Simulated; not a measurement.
# C₅H₆: one molecule under many settings, part 2 of 2

Gaussian basis; the settings change from run to run. The steps go on from the part before.

### 6 CAM-B3LYP/def2-SVPD

This run has charge -1, multiplicity 2, restricted open-shell orbitals, atoms shaken by 0.03 Å, D3(BJ) dispersion, the search for lower states set to light.

Input file in.yaml:

```yaml
crystal:
  periodic: [false, false, false]
  atoms:
    - {symbol: C, position_ang: [-1.507775, 0.823180, 1.298380]}
    - {symbol: C, position_ang: [-0.598039, -0.010844, 0.761500]}
    - {symbol: C, position_ang: [0.091621, -1.229233, 0.742685]}
    - {symbol: C, position_ang: [0.427968, -0.350469, -0.226174]}
    - {symbol: C, position_ang: [1.166836, 0.049748, -1.407276]}
    - {symbol: H, position_ang: [-2.020869, 0.623762, 2.153727]}
    - {symbol: H, position_ang: [-1.754808, 1.821129, 0.822765]}
    - {symbol: H, position_ang: [0.403131, -2.208209, 1.227792]}
    - {symbol: H, position_ang: [1.603788, 0.991829, -1.293595]}
    - {symbol: H, position_ang: [1.862574, -0.745358, -1.725522]}
    - {symbol: H, position_ang: [0.390404, 0.152554, -2.283121]}
basis:
  gaussian: {orbitals: def2-SVPD}
total_charge: -1
magnetization: {spin_polarized: false, initial_magnetization: 1}
hamiltonian: {xc: {name: CAM-B3LYP}, dispersion: d3bj}
scf: {lower_state_search: light}
output: {forces: true}
```

Run with:

```bash
$ dft run in.yaml --threads 2 --pin off --events-out ev --progress --plain --max-ram 4352MiB
```

Output:

```text
Functional definition: CAM-B3LYP
  name "CAM-B3LYP"
  cite "Yanai, Tew & Handy, Chem. Phys. Lett. 393, 51 (2004) doi:10.1016/j.cplett.2004.06.011"
  cite "Iikura, Tsuneda, Yanai & Hirao, J. Chem. Phys. 115, 3540 (2001) doi:10.1063/1.1383587"
  cite "Becke, Phys. Rev. A 38, 3098 (1988) doi:10.1103/PhysRevA.38.3098"
  cite "Lee, Yang & Parr, Phys. Rev. B 37, 785 (1988) doi:10.1103/PhysRevB.37.785"
  cite "Vosko, Wilk & Nusair, Can. J. Phys. 58, 1200 (1980) doi:10.1139/p80-159"
  parameter alpha = 0.19
  parameter beta = 0.46
  parameter omega = 0.33/bohr
  parameter ac = 0.81
  # Exact exchange under (alpha + beta erf(omega r))/r, Becke's under what is left of 1/r.
  exchange = (1 - alpha - beta)*b88_x + beta*b88_x_sr(omega) + alpha*exact_x + beta*exact_x_lr(omega)
  correlation = (1 - ac)*vwn5_c + ac*lyp_c
1229 factors; their error is unknown
496 factors; integrals over basis functions are off by at most 6.4e-6 eV
mean field evaluation 1: about -5268.1867 eV, gradient 3.3e1 eV
mean field evaluation 2: about -5266.4967 eV, gradient 3.8e1 eV
mean field evaluation 4: about -5270.9878 eV, gradient 4.7e0 eV
mean field evaluation 8: about -5271.1146 eV, gradient 1.1e0 eV
mean field evaluation 16: about -5271.0757 eV, gradient 3.9e-3 eV
mean field evaluation 32: about -5018.5916 eV, gradient 1.6e2 eV
mean field -5271.07574322 eV, -193.7084606998 hartree, gradient 1.7e-5 eV, S^2 0.750000; 4 other end points of the search recorded, 0 dependent functions left out
the calculation of the forces begins
reference -5271.07588914 eV, -193.7084660624 hartree; 19, 18 occupied and 129, 130 virtual orbitals, 1229 factors
Total energy: -5271.23062428 eV, -193.7141524738 hartree
Atom 0 at    -1.507775     0.823180     1.298380 Å, force     0.972840     2.201105    -2.985433 eV/Å
Atom 1 at    -0.598039    -0.010844     0.761500 Å, force     0.675753    -0.263107    -0.791269 eV/Å
Atom 2 at     0.091621    -1.229233     0.742685 Å, force    -0.314426    -4.185998     1.823378 eV/Å
Atom 3 at     0.427968    -0.350469    -0.226174 Å, force     0.641152     2.505937     0.216554 eV/Å
Atom 4 at     1.166836     0.049748    -1.407276 Å, force    -2.444017    -1.974874    -1.143984 eV/Å
Atom 5 at    -2.020869     0.623762     2.153727 Å, force    -1.600059    -0.887309     2.699123 eV/Å
Atom 6 at    -1.754808     1.821129     0.822765 Å, force     0.440423    -1.016275     0.377490 eV/Å
Atom 7 at     0.403131    -2.208209     1.227792 Å, force    -0.446645     1.544199    -0.259936 eV/Å
Atom 8 at     1.603788     0.991829    -1.293595 Å, force     1.130953     1.631201    -0.102221 eV/Å
Atom 9 at     1.862574    -0.745358    -1.725522 Å, force     0.195034     0.341372     0.080312 eV/Å
Atom 10 at     0.390404     0.152554    -2.283121 Å, force     0.748991     0.103749     0.085985 eV/Å
Dipole moment:     0.294555     0.020972    -0.041290 e Å
```

Wall time 15 s (2 threads of Arm Neoverse V1, shared host); peak memory 0.62 GiB.

Largest force 4.577 eV/Å.

### 7 HF/def2-TZVPD

Options: atoms shaken by 0.15 Å, high accuracy, the search for lower states set to off.

Input file in.yaml:

```yaml
crystal:
  periodic: [false, false, false]
  atoms:
    - {symbol: C, position_ang: [-1.601242, 0.907571, 1.132650]}
    - {symbol: C, position_ang: [-0.562264, 0.024427, 0.811828]}
    - {symbol: C, position_ang: [0.181274, -1.304462, 0.816951]}
    - {symbol: C, position_ang: [0.270439, -0.556554, -0.072659]}
    - {symbol: C, position_ang: [1.119077, -0.149942, -1.437499]}
    - {symbol: H, position_ang: [-2.088426, 0.266371, 2.023491]}
    - {symbol: H, position_ang: [-1.643658, 1.753784, 0.488387]}
    - {symbol: H, position_ang: [0.577400, -2.290728, 1.367243]}
    - {symbol: H, position_ang: [1.966052, 1.071251, -1.269380]}
    - {symbol: H, position_ang: [1.774846, -0.818508, -1.535535]}
    - {symbol: H, position_ang: [0.545169, 0.298661, -2.142438]}
basis:
  gaussian: {orbitals: def2-TZVPD}
hamiltonian: {xc: {name: HF}}
accuracy: high
scf: {lower_state_search: off}
output: {forces: true}
```

Same command.

Output:

```text
Functional definition: HF
  name "HF"
  cite "Fock, Z. Phys. 61, 126 (1930) doi:10.1007/BF01340294"
  parent pbe
  exchange = exact_x
  correlation = 0
these checks for a lower state are left out or cut short: stability, starts, cluster_reference, orbital_swaps, neighbouring_geometries, increment
3949 factors; integrals over basis functions are off by at most 3.6e-9 eV
mean field evaluation 1: about -5236.5622 eV, gradient 3.6e1 eV
mean field evaluation 2: about -5236.7096 eV, gradient 3.6e1 eV
mean field evaluation 4: about -5240.5462 eV, gradient 4.4e0 eV
mean field evaluation 8: about -5240.6182 eV, gradient 8.2e-2 eV
mean field -5240.61820731 eV, -192.5891669001 hartree, gradient 4.5e-8 eV, S^2 0.000000; 0 other end points of the search recorded, 0 dependent functions left out
the calculation of the forces begins
reference -5240.61820731 eV, -192.5891669001 hartree; 18, 18 occupied and 221, 221 virtual orbitals, 3949 factors
Total energy: -5240.61820731 eV, -192.5891669001 hartree
Atom 0 at    -1.601242     0.907571     1.132650 Å, force     3.581114    -6.627795     2.072009 eV/Å
Atom 1 at    -0.562264     0.024427     0.811828 Å, force    -3.638457     0.408136     1.370754 eV/Å
Atom 2 at     0.181274    -1.304462     0.816951 Å, force    -1.405793    -9.066573    12.337282 eV/Å
Atom 3 at     0.270439    -0.556554    -0.072659 Å, force     5.988037    10.046398   -15.256609 eV/Å
Atom 4 at     1.119077    -0.149942    -1.437499 Å, force    -2.269512     7.536894     6.963838 eV/Å
Atom 5 at    -2.088426     0.266371     2.023491 Å, force    -0.057001     3.667860    -2.083298 eV/Å
Atom 6 at    -1.643658     1.753784     0.488387 Å, force    -1.199372     0.476995     0.561122 eV/Å
Atom 7 at     0.577400    -2.290728     1.367243 Å, force    -1.441830     2.929487    -1.671592 eV/Å
Atom 8 at     1.966052     1.071251    -1.269380 Å, force    -2.712406    -3.956207     0.307284 eV/Å
Atom 9 at     1.774846    -0.818508    -1.535535 Å, force     4.831407    -5.352655    -2.155100 eV/Å
Atom 10 at     0.545169     0.298661    -2.142438 Å, force    -1.676188    -0.062541    -2.445690 eV/Å
Dipole moment:     0.348760    -0.402146    -0.282471 e Å
Checks for a lower state left out: stability, starts, cluster_reference, orbital_swaps, neighbouring_geometries, increment
```

Run time: 25 s. Hardware: 2 threads of Arm Neoverse V1, shared host; peak memory 1.5 GiB.

Largest force 19.224 eV/Å, dipole 2.89 D.

### 8 BHLYP/def2-mTZVP

Set apart from the defaults: atoms shaken by 0.08 Å, relativity set to none.

Input file in.yaml:

```yaml
crystal:
  periodic: [false, false, false]
  atoms:
    - {symbol: C, position_ang: [-1.445576, 0.860495, 1.196467]}
    - {symbol: C, position_ang: [-0.615427, -0.071473, 0.789272]}
    - {symbol: C, position_ang: [0.195189, -1.204877, 0.768821]}
    - {symbol: C, position_ang: [0.534465, -0.373562, -0.157466]}
    - {symbol: C, position_ang: [0.945882, -0.079358, -1.283517]}
    - {symbol: H, position_ang: [-2.159248, 0.525250, 2.228112]}
    - {symbol: H, position_ang: [-1.766173, 1.913883, 0.770246]}
    - {symbol: H, position_ang: [0.469614, -1.983709, 1.354538]}
    - {symbol: H, position_ang: [1.608867, 0.933942, -1.432219]}
    - {symbol: H, position_ang: [1.879747, -0.788255, -1.778907]}
    - {symbol: H, position_ang: [0.403495, 0.185412, -2.321856]}
basis:
  gaussian: {orbitals: def2-mTZVP}
hamiltonian: {xc: {name: BHLYP}, pseudopotentials: {relativity: none}}
```

Launched as before.

Output:

```text
Functional definition: BHLYP
  name "BHLYP"
  cite "Becke, J. Chem. Phys. 98, 1372 (1993) doi:10.1063/1.464304"
  cite "Becke, Phys. Rev. A 38, 3098 (1988) doi:10.1103/PhysRevA.38.3098"
  cite "Lee, Yang & Parr, Phys. Rev. B 37, 785 (1988) doi:10.1103/PhysRevB.37.785"
  parameter a = 0.5
  exchange = (1 - a)*b88_x + a*exact_x
  correlation = lyp_c
1389 factors; their error is unknown
mean field evaluation 1: about -5265.8656 eV, gradient 5.5e1 eV
mean field evaluation 2: about -5266.5087 eV, gradient 5.2e1 eV
mean field evaluation 4: about -5273.7612 eV, gradient 3.7e0 eV
mean field evaluation 8: about -5273.7938 eV, gradient 3.8e-2 eV
mean field evaluation 16: about -5273.8070 eV, gradient 1.4e-4 eV
mean field -5273.80701480 eV, -193.8088330790 hartree, gradient 5.2e-5 eV, S^2 0.000000; 0 other end points of the search recorded, 0 dependent functions left out
reference -5273.80721527 eV, -193.8088404461 hartree; 18, 18 occupied and 95, 95 virtual orbitals, 1389 factors
Total energy: -5273.80721527 eV, -193.8088404461 hartree
```

Wall time 1.7 s (2 threads of Arm Neoverse V1, shared host).

### 9 HSE06/cc-pVTZ

This run has multiplicity 3, restricted open-shell orbitals, coordinates scaled by 1.12, D4 dispersion.

Input file in.yaml:

```yaml
crystal:
  periodic: [false, false, false]
  atoms:
    - {symbol: C, position_ang: [-1.701345, 0.931897, 1.392864]}
    - {symbol: C, position_ang: [-0.670938, 0.010554, 0.846787]}
    - {symbol: C, position_ang: [0.191009, -1.338919, 0.865199]}
    - {symbol: C, position_ang: [0.444775, -0.389802, -0.234908]}
    - {symbol: C, position_ang: [1.255104, 0.023574, -1.601498]}
    - {symbol: H, position_ang: [-2.317282, 0.654121, 2.399260]}
    - {symbol: H, position_ang: [-1.948653, 1.982970, 0.841852]}
    - {symbol: H, position_ang: [0.456334, -2.392039, 1.394012]}
    - {symbol: H, position_ang: [1.830719, 1.092093, -1.436868]}
    - {symbol: H, position_ang: [2.070986, -0.826318, -1.923111]}
    - {symbol: H, position_ang: [0.462313, 0.187917, -2.520630]}
basis:
  gaussian: {orbitals: cc-pVTZ}
magnetization: {spin_polarized: false, initial_magnetization: 2}
hamiltonian: {xc: {name: HSE06}, dispersion: d4}
```

Launched as before.

Output:

```text
Functional definition: HSE06
  name "HSE06"
  cite "Heyd, Scuseria & Ernzerhof, J. Chem. Phys. 118, 8207 (2003) doi:10.1063/1.1564060"
  cite "Krukau, Vydrov, Izmaylov & Scuseria, J. Chem. Phys. 125, 224106 (2006) doi:10.1063/1.2404663"
  cite "Heyd & Scuseria, J. Chem. Phys. 120, 7274 (2004) doi:10.1063/1.1668634"
  cite "Ernzerhof & Perdew, J. Chem. Phys. 109, 3313 (1998) doi:10.1063/1.476928"
  cite "Perdew, Burke & Ernzerhof, Phys. Rev. Lett. 77, 3865 (1996) doi:10.1103/PhysRevLett.77.3865"
  parent pbe
  parameter a = 0.25
  parameter omega = 0.11/bohr
  # The whole range is PBE's own exchange, as in plane waves. The composition of these papers is wPBEh.
  exchange = pbe_x - a*pbe_x_sr(omega) + a*exact_x_sr(omega)
  correlation = pbe_c
1225 factors; their error is unknown
120 factors; integrals over basis functions are off by at most 6.3e-7 eV
mean field evaluation 1: about -5262.1525 eV, gradient 4.7e1 eV
mean field evaluation 2: about -5238.1131 eV, gradient 8.4e1 eV
mean field evaluation 4: about -5268.0846 eV, gradient 7.8e0 eV
mean field evaluation 8: about -5268.3941 eV, gradient 3.0e-1 eV
mean field evaluation 16: about -5268.3803 eV, gradient 3.1e-3 eV
mean field evaluation 32: about -5260.4215 eV, gradient 4.1e1 eV
mean field -5268.38027583 eV, -193.6094041004 hartree, gradient 5.6e-5 eV, S^2 2.000000; 3 other end points of the search recorded, 0 dependent functions left out
reference -5268.38031900 eV, -193.6094056870 hartree; 19, 17 occupied and 215, 217 virtual orbitals, 1225 factors
Total energy: -5268.52065120 eV, -193.6145627999 hartree
```

Wall time 13 s (2 threads of Arm Neoverse V1, shared host); peak memory 0.61 GiB.

### 10 All runs side by side

```
              level  charge  multiplicity              geometry  functions  energy (eV)   time
      PBE/6-31++G**       0             1               relaxed        131    -5273.251  4.6 s
     wB97/def2-TZVP       0             1               relaxed        191    -5280.580   33 s
       B97/def2-SVP       0             1  shaken, point charge        100    -5271.189  4.6 s
   RPBE/aug-cc-pVDZ       0             1                shaken        169    -5265.948   17 s
CAM-B3LYP/def2-SVPD      -1             2                shaken        148    -5271.231   15 s
      HF/def2-TZVPD       0             1                shaken        239    -5240.618   25 s
   BHLYP/def2-mTZVP       0             1                shaken        113    -5273.807  1.7 s
      HSE06/cc-pVTZ       0             3                scaled        234    -5268.521   13 s
```

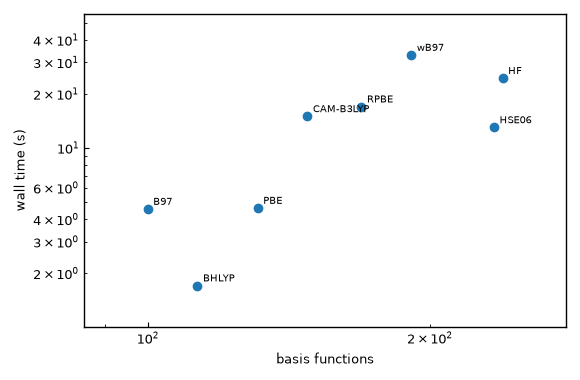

Wall time against the number of basis functions (shared host).

### 11 Outcome

What follows sums up all 2 parts.

| quantity | value |
| --- | --- |
| runs | 8 |
| quickest | BHLYP/def2-mTZVP, 1.7 s |
| slowest | wB97/def2-TZVP, 33 s |
| spread of total energies, same state and geometry | 7.3 eV |

Run time spans a factor of 19, from BHLYP/def2-mTZVP to wB97/def2-TZVP. The jobs differ in tasks and options as well as level. The totals spread over 7 eV; they can't be compared across methods or bases. At the PBE0-D4/def2-TZVP geometry and in the same state, runs without warnings or point charges leave forces up to 1.12 eV/Å (PBE/6-31++G**), against 19.2 eV/Å where the atoms were moved.
